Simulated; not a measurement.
# Sc3C: from a guess to a relaxed structure, part 2 of 2

The task: take a trial cell of Sc3C to zero force and stress.

DFT PBE, scalar-relativistic, plane waves, PAW. Earlier steps stand in the parts before.

### 4 Relaxation on the finer mesh

The end of the coarse run is made exact in the group found at a tolerance of 0.06 Å and reduced to its primitive cell.

input.yaml

```yaml
crystal:
  lattice:
    - [3.3002954128, 0.0, 0.0]
    - [-1.6501477064, 2.8581396674, 0.0]
    - [0.0, 0.0, 8.2338274786]
  atoms:
    - { symbol: Sc, position: [0.6666666667, 0.3333333333, 0.0] }
    - { symbol: Sc, position: [0.0, 0.0, 0.6599860561] }
    - { symbol: Sc, position: [0.0, 0.0, 0.3400139439] }
    - { symbol: C, position: [0.6666666667, 0.3333333333, 0.5] }
basis:
  ecutwfc: 420
kpoints:
  mp_grid: { grid: [18, 18, 6] }
hamiltonian:
  xc: pbe
scf:
  occupations: { method: gaussian, width: 0.1 }
output:
  forces: true
  stress: true
  eigenvalues: true
  write_density: true
  write_potential: true
  elf: true
  volumetric_format: npy
relax:
  adjacent_minimum: "off"
  f_tol: 0.01
  max_steps: 80
  cell: { stress_tol: 0.05 }
```

Started as:

```bash
$ dft run input.yaml --threads 1 --pin off --max-ram 2048MiB --backend cpu --events-out ev --progress --plain --runs-dir out
```

What it wrote, cut to the lines that bear on the results:

```text
Warning: RAYON_NUM_THREADS=1 ignored (pool sized by the plan → 1); use --threads N
[...]
Pseudopotentials: kind: paw
Pseudopotential: Sc, paw, valence charge 11, recommended cutoff 420 eV (normal), Sc.paw
Pseudopotential: C, paw, valence charge 4, recommended cutoff 420 eV (normal), C.paw
Functional definition: PBE
[...]
Crystal: 4 atoms, lattice volume = 77.667 Å³
Basis set: ecut = 420 eV, 1539 PW (Γ), exchange–correlation on 48×48×120 points (8 copies of the dense FFT grid, shifted against one another)
Bands: 23, of which v1, the nominal top of the filled ones, is band 19 counted from 1 (18 counted from 0)
Symmetry: 12 space group operations
Space group: P-6m2 (ITA 187), of the structure as read, at distance tolerance 4.3e-5 Å
k-points: 148 of 1944 (time reversal used)
[...]
--- Stress (GPa, compression-positive) ---
       -0.010530      -0.000000      -0.000000
        0.000000      -0.010530       0.000000
       -0.000000       0.000000      -0.013828
  P = ⅓ Tr σ = -0.0116 GPa (-0.116 kbar)
--- Band table (eV; the first three rows and the last of 148) ---
[... band rows left out ...]
[...]
--- Relaxed structure (3 steps of the walk, 3 accepted, 1 SCFs on fresh bases) ---
  F+E_penalty+E_count = -6658.70276837 eV   max|allowed force component| = 3.366e-3 eV/Å   (the final SCF, on the basis selected at the relaxed cell)
  cell:  # Å, volume = 77.6939 Å³
    - [3.308582981646854, 0.0, 0.0]
    - [-1.654291490823427, 2.8653169126350386, 0.0]
    - [0.0, 0.0, 8.195436699249012]
  atoms:
    - { symbol: Sc, position: [0.6666666666666665, 0.33333333333333326, 1.3167657147339837e-20] }
    - { symbol: Sc, position: [-3.700743415524894e-17, 3.088435114748691e-34, 0.6604915406667716] }
    - { symbol: Sc, position: [-3.700743415524894e-17, 3.762275503421132e-34, 0.3395084593332285] }
    - { symbol: C, position: [0.6666666666666665, 0.33333333333333326, 0.5] }
```

It took 1.8 min on 1 thread of Arm Neoverse V1, shared host; peak memory 0.5 GiB.

Relaxation path:

| step | energy from step 1 (eV/cell) | largest force component (eV/Å) | pressure (GPa) | volume (Å³) |
| --- | --- | --- | --- | --- |
| 1 | 0.0000 | 0.0121 | 0.15 | 77.67 |
| 2 | -0.0006 | 0.0412 | -0.17 | 77.87 |
| 3 | -0.0011 | 0.0034 | -0.01 | 77.69 |
| 4 | -0.0011 | 0.0034 | -0.01 | 77.69 |

Step 1 is the start. Step 4 repeats the geometry before it on a plane-wave basis chosen anew for that cell, so its energy need not be comparable with the rows above.

|  | before | after | change |
| --- | --- | --- | --- |
| a (Å) | 3.300 | 3.309 | +0.3 % |
| b (Å) | 3.300 | 3.309 | +0.3 % |
| c (Å) | 8.234 | 8.195 | -0.5 % |
| volume (Å³/atom) | 19.42 | 19.42 | 0.0 % |
| shortest distance (Å) | 2.316 | 2.319 | +0.1 % |
| space group (0.01 Å) | P-6m2 | P-6m2 | same |

Forces and stress were held to the start's 12 operations: a distortion of lower symmetry was not tested.

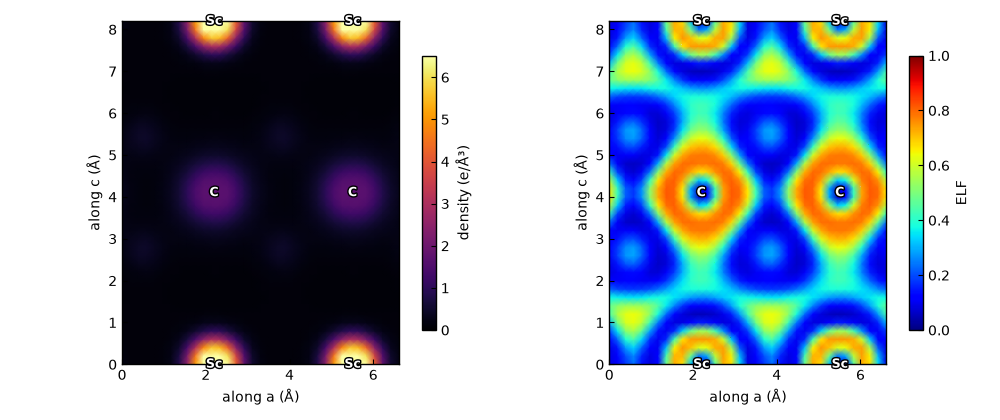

Density (left) and ELF (right) in a lattice plane of the grid's cell (edges 3.31 and 8.20 Å, at 0.333 of the third edge), which holds Sc and C. Only atoms in the plane are labelled; the density scale stops at 6.51 e/Å³. Both are smooth fields of the valence electrons: close to the nuclei they are not physical.

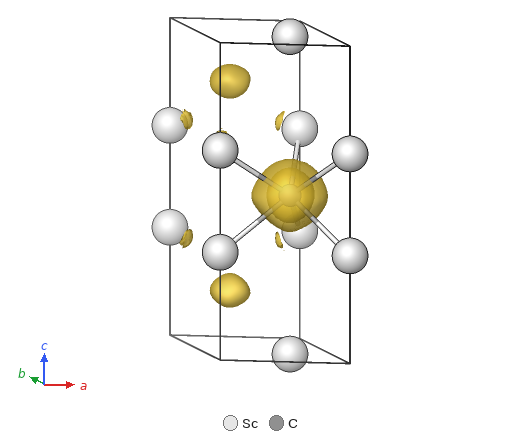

Surface of ELF = 0.78, drawn in one cell.

Outside the cores ELF peaks at 0.85 between the atoms, 2.3 Å from Sc; 0.84 in the shell around C, 0.7 Å from C.

### 5 A run with other settings

input.yaml

```yaml
crystal:
  lattice:
    - [3.3085829816, 0.0, 0.0]
    - [-1.6542914908, 2.8653169126, 0.0]
    - [0.0, 0.0, 8.1954366992]
  atoms:
    - { symbol: Sc, position: [0.6666666667, 0.3333333333, 0.0] }
    - { symbol: Sc, position: [0.0, 0.0, 0.6604915407] }
    - { symbol: Sc, position: [0.0, 0.0, 0.3395084593] }
    - { symbol: C, position: [0.6666666667, 0.3333333333, 0.5] }
basis:
  ecutwfc: 420
kpoints:
  mp_grids: { grid: [18, 18, 6] }
hamiltonian:
  xc: pbe
scf:
  occupations: { method: gaussian, width: 0.1 }
  max_iter: 60
output:
  forces: true
  eigenvalues: true
  stress: true
```

Started as:

```bash
$ dft run input.yaml --threads 1 --pin off --max-ram 2048MiB --backend cpu --events-out ev --progress --plain --runs-dir out
```

What it wrote:

```text
Error: YAML parse error: error: line 14 column 3: unknown field `mp_grids`, expected one of mp_grid, list, band_path, initial_grid, further_shifts
  --> <input>:14:3
   |
12 |   ecutwfc: 420
13 | kpoints:
14 |   mp_grids: { grid: [18, 18, 6] }
   |   ^ unknown field `mp_grids`, expected one of mp_grid, list, band_path, initial_grid, further_shifts
15 | hamiltonian:
16 |   xc: pbe
   |
```

Run time: 0.02 s. Hardware: 1 thread of Arm Neoverse V1, shared host; peak memory 0.021 GiB.

### 6 Diagnosis

Nothing was computed: the input was turned down at the start. The line that matters: «line 14 column 3: unknown field `mp_grids`, expected one of mp_grid, list, band_path, initial_grid, further_shifts»

Look at the input: kpoints.mp_grids.grid is [18, 18, 6]; kpoints.mp_grid.grid is missing. A key is misspelt, and the program accepts no key that it doesn't know.

The cure: correct the name of the key.

### 7 Results

This closing draws on all 2 parts. Changes of volume or cell count from the first structure of part 1.

| quantity | value |
| --- | --- |
| symmetry at the end (tolerance 0.05 Å) | space group P-6m2 (No. 187) |
| conventional cell | a = 3.309 Å, b = 3.309 Å, c = 8.195 Å, α = 90.00°, β = 90.00°, γ = 120.00° |
| volume | 19.42 Å³/atom |
| energy over the elements | -0.08 eV/atom |
| gap on the mesh | none (metal) |

What this shows: The space group P-6m2 (No. 187) is kept, and the volume per atom shrinks by 14.5 % from the first guess. It lies below the elements, which doesn't yet make it stable: competing phases were not computed in this session. No finished test with a distortion of lower symmetry is shown, so the end may be a saddle point.
